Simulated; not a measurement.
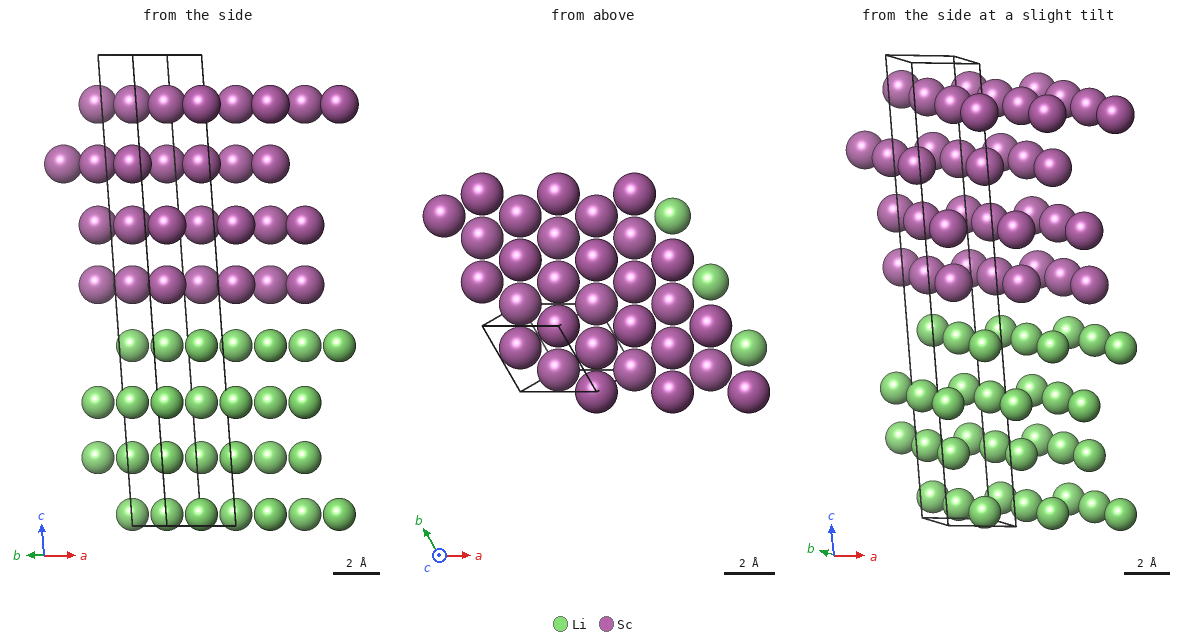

A spheres-only picture of a periodic stack of two materials, seen from the side, from above and from the side at a slight tilt; the box is the simulation cell in a reduced setting, and 3×3 cells are drawn in the plane (a layer on the cell's face shows at both ends).

Question: Which crystals and which planes make up the interface?

Answer: Li (1 1 1) (Fm-3m, 4 atoms) and Sc (1 1 1) (Fm-3m, 4 atoms).

Question: Give the in-plane cell and the period of the stack.

Answer: The in-plane vectors are 3.05 and 3.05 Å long, those of Li, to which Sc is strained; the stack repeats after 20.8 Å.

The atoms and the stacking vector were relaxed with DFT PBEsol, scalar-relativistic, plane waves, PAW, the in-plane cell held. The two parents, named as they started, are listed structures, not always the stable forms, and thin layers can change their stacking on relaxation.

The PBEsol cell relaxation behind this (8 atoms in its input) took 1.8 min of wall time on one thread (processor not recorded). The program was a development build.
